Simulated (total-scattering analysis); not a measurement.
# Simulated diffraction from amorphous Co₄₁Ni₃₄Cr₂₅

The sample is amorphous Co₄₁Ni₃₄Cr₂₅ at 300 K, 400 atoms in a periodic box. The method: classical molecular dynamics, 2NN MEAM potential (Wang, Kwon, Kim and Lee, npj Comput. Mater. 9, 60 (2023)). The density is 8.17 g/cm³. All curves are averages over 8.0 ps. How it was made: 400 atoms placed at random at 7.4 g/cm³, melted at 2940 K for 8 ps, cooled at 200 K/ps. So fast a quench leaves no time for crystals.

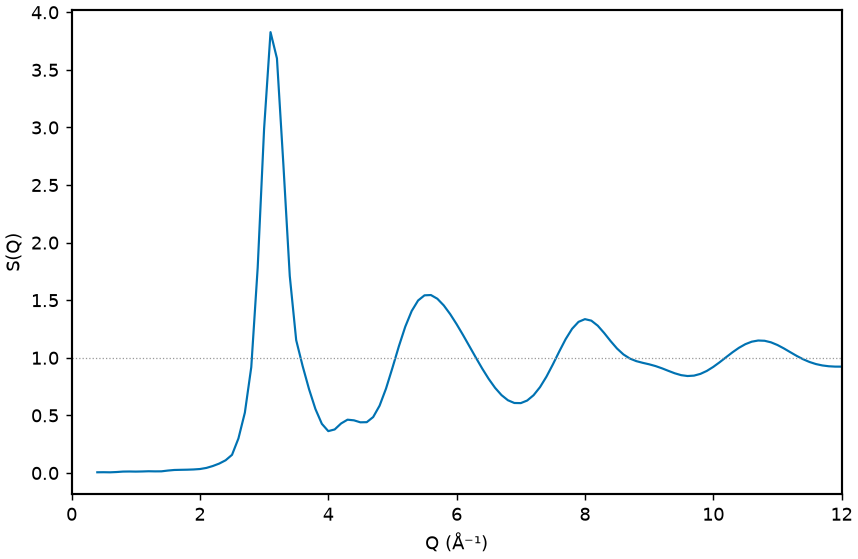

The highest peak, about 3.9, stands at 3.13 Å⁻¹. The neutron curve nearly falls on the X-ray one that is drawn, although some pairs have other weights for each. The nearest neighbours lie 2.45 Å apart. Further peaks follow at 5.6 and 8.0 Å⁻¹, lower and lower as S(Q) settles to 1.

Measured cost: 2.3 min on 1 thread of Intel Xeon 6975P-C (Granite Rapids), shared host (LAMMPS, dynamics of 31180 steps in all, Cr101Co164Ni135, 400 atoms).
